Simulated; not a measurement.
## A series of single points on AuTe2

System: AuTe2 (3 atoms in the cell).
Method: Kohn-Sham DFT of a periodic cell, PBE, all-electron LAPW, scalar-relativistic, no spin polarisation.

The 7 runs differ only in the geometry, by an even scaling of the cell at fixed fractional positions. The structure derives from an entry of the Crystallography Open Database.

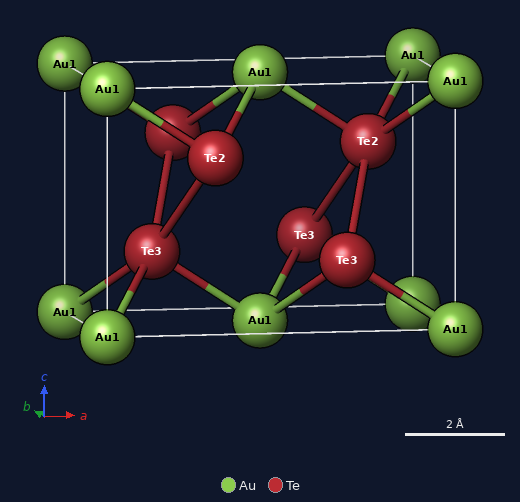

Figure 1. The structure of run 4 (ball-and-stick view of the cell 2 times as large as that of the calculation, set on its symmetry axes, seen slightly off an axis; atoms are numbered from 1 in the order of the input). An atom can appear more than once, as a periodic image.

## Input of run 4
```yaml
crystal:
  lattice:
    - [3.59735, -2.2073, 0.0]
    - [3.59735, 2.2073, 0.0]
    - [-0.0033627501, 0.0, 5.0702988849]
  atoms:
    - { symbol: Au, position: [0.0, 0.0, 0.0] }
    - { symbol: Te, position: [0.31065, 0.31065, 0.71167] }
    - { symbol: Te, position: [0.68935, 0.68935, 0.28833] }
kpoints:
  mp_grid: { grid: [7, 7, 5] }
scf:
  occupations: { method: fermi_dirac, width: 0.05 }
hamiltonian:
  xc: pbe
  pseudopotentials: { kind: all_electron, lapw: { basis_error: 0.001 } }
output:
  forces: true
  stress: true
  eigenvalues: true
```

Command:
```bash
dft run input.yaml --threads 2 --pin off --max-ram 6144MiB --backend cpu --events-out ev --progress --plain --runs-dir out
```

Run 6 differs from it as follows:
```diff
-    - [3.59735, -2.2073, 0.0]
-    - [3.59735, 2.2073, 0.0]
-    - [-0.0033627501, 0.0, 5.0702988849]
+    - [3.6446889813, -2.2363467521, 0.0]
+    - [3.6446889813, 2.2363467521, 0.0]
+    - [-0.0034070019, 0.0, 5.1370209954]
```

## Results, with one run withheld

```csv
run,volume per atom (Å³),"free energy per atom, from the lowest run given (meV)",pressure (GPa)
1,25.230,42.18,6.85
2,25.767,22.70,4.82
3,26.303,9.65,3.01
4,26.840,2.30,1.41
5,27.377,0.00,−0.01
6,27.914,?,?
7,28.451,8.35,−2.38
```

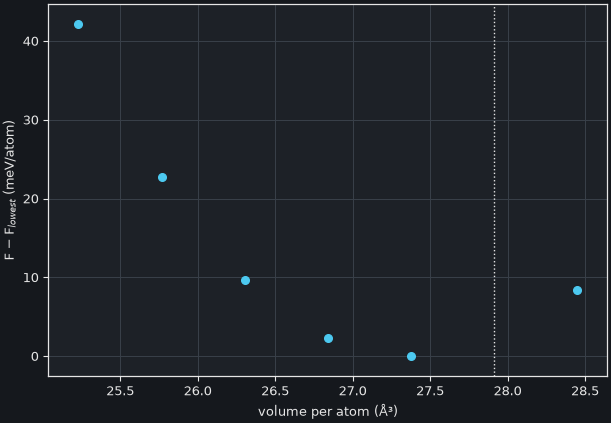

Figure 2. Free energy per atom of the runs given; the dotted line marks run 6.

What should run 6 give?

A cubic polynomial in V^(−2/3) (the Birch–Murnaghan form), fitted to the 6 runs given, misses them by at most 0.01 meV per atom. With x = V^(−2/3) − 0.11215 Å⁻², it reads F = 4.5943 + 4505.6 x + 1.1155e+06 x² + 5.5077e+06 x³ (meV per atom). At run 6 it gives 2.19 meV per atom, and the run itself gives 2.19. The slope of the fit gives a pressure −dF/dV of −1.27 GPa there, and the run prints −1.27 GPa. The fit has its minimum at 27.373 Å³ per atom, where V d²F/dV² gives 68.2 GPa. Cell shape and fractional positions are held, so this is the stiffness under even scaling; the relaxed bulk modulus wasn't computed.

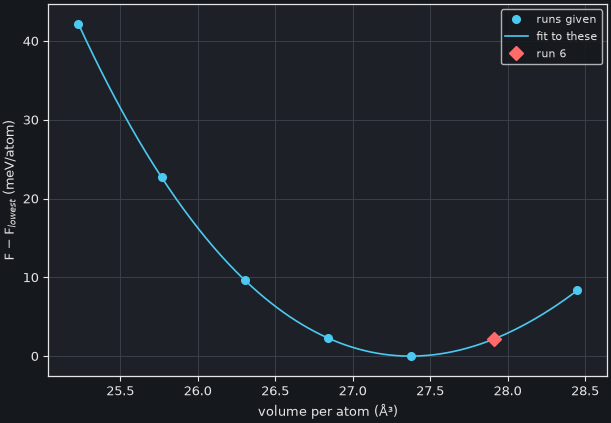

Figure 3. The fit and the withheld run.

## Output, shortened to warnings, some set-up lines, iterations and results (run 6)
```
Basis set: ecut = 280.1397953108736 eV, 869 PW (Γ), exchange–correlation at level 2
Symmetry: 4 space group operations
k-points: 72 of 245
Initial density: superposition of atomic densities (chi_scale 0.1, normalization cell, long waves kept (reshape's long-wave potential 0.02 eV rms))
[...]
SCF iter   1: F=—  HF=-886994.285786 eV  |F-HF|=—  |Δ(HF+E_count)|=         —  Δρ=2.37e-2  dr2=6.98e-1  ethr=7.66e-4  ⟨swp⟩=2.2  Hψ=24489  notcnv=0
SCF iter   2: F=—  HF=-886993.893980 eV  |F-HF|=—  |Δ(HF+E_count)|=   3.92e-1  Δρ=4.20e-3  dr2=1.15e-2  ethr=1.27e-5  ⟨swp⟩=2.0  Hψ=20187  notcnv=0  defer=1
SCF iter   3: F=—  HF=-886993.816400 eV  |F-HF|=—  |Δ(HF+E_count)|=   7.76e-2  Δρ=1.81e-3  dr2=2.78e-3  ethr=1.27e-5  ⟨swp⟩=3.0  Hψ=12931  notcnv=0
SCF iter   4: F=—  HF=-886993.796195 eV  |F-HF|=—  |Δ(HF+E_count)|=         —  Δρ=5.84e-4  dr2=2.46e-4  ethr=3.06e-6  ⟨swp⟩=2.7  Hψ=11521  notcnv=0
SCF iter   5: F=—  HF=-886993.795990 eV  |F-HF|=—  |Δ(HF+E_count)|=   2.05e-4  Δρ=2.00e-4  dr2=2.15e-5  ethr=2.70e-7  ⟨swp⟩=2.0  Hψ=11418  notcnv=0
SCF iter   6: F=—  HF=-886993.796022 eV  |F-HF|=—  |Δ(HF+E_count)|=   3.16e-5  Δρ=4.80e-5  dr2=2.64e-6  ethr=2.37e-8  ⟨swp⟩=3.0  Hψ=11998  notcnv=0
SCF iter   7: F=—  HF=-886993.796021 eV  |F-HF|=—  |Δ(HF+E_count)|=   9.40e-7  Δρ=1.44e-5  dr2=1.27e-7  ethr=2.90e-9  ⟨swp⟩=2.8  Hψ=11508  notcnv=0
SCF iter   8: F=-886993.796021 eV  HF=-886993.796021 eV  |F-HF|=5.82e-10  |Δ(HF+E_count)|=   1.44e-7  Δρ=3.02e-6  dr2=6.90e-9  ethr=1.40e-10  ⟨swp⟩=3.0  Hψ=12046  notcnv=0
SCF 1 converged in 8 iterations: F = -886993.796021 eV  dr2 = 6.90e-9
SCF converged after 8 iterations
Free energy (F): -886993.796021 eV
Harris-Foulkes:  -886993.796021 eV  (|F-HF|=5.82e-10)
Internal energy: -886993.783258 eV  (E = F + TS)
E sigma→0 (E₀):  -886993.789639 eV
Entropy (-TS):   -0.012762 eV (-4.254 meV/atom)
Fermi energy:    13.923906 eV
--- Per-component energies (eV) ---
  E_band       = -6445.360781
  E_kinetic    = 980028.024680
  E_xc         = -19495.918511
  E_electrostatic = -1847525.889427  (all electrons and nuclei)
  E_smearing   = -0.012762  (= −TS)
  E_closure    = 0.000000  (closes the sum)
  E_atoms      = -886984.134855  (free atoms, spherical and without spin; not in F)
  Σ components = -886993.796021   (vs F -886993.796021, Δ=0.00e0)
  Basis errors (estimates in eV, not in F): energy 4.5e-4 per atom: plane waves 4.1e-4 (2.3e-4 summed), levels above the bands 1.6e-84, relativity 3.3e-8, radial functions 4.2e-5, core shells 7.6e-8; eigenvalues (radial functions only) 2.0e-6; not estimated: angular momenta, meshes, grids; target …
--- Forces (eV/Å), atoms counted from 1 ---
  atom   1  Au     0.00000000     0.00000000     0.00000000
  atom   2  Te    -0.00604349    -0.00000000    -0.06999102
  atom   3  Te     0.00604349     0.00000000     0.06999102
  max |Σ_I F_I| component: 0.00e0 eV/Å
--- Stress (GPa, compression-positive) ---
        0.068703       0.000000      -0.624554
        0.000000      -2.978173      -0.000000
       -0.624554      -0.000000      -0.888246
  P = ⅓ Tr σ = -1.2659 GPa (-12.659 kbar)
```

Notes: Spin–orbit coupling is left out, which matters for Au.

Timing: 7 timed runs behind this (PBE single point; inputs of 3 atoms) took 41 to 42 s of wall time each (median 41 s), on 2 threads of Arm Neoverse V1. The hosts were shared, and the program was a development build.
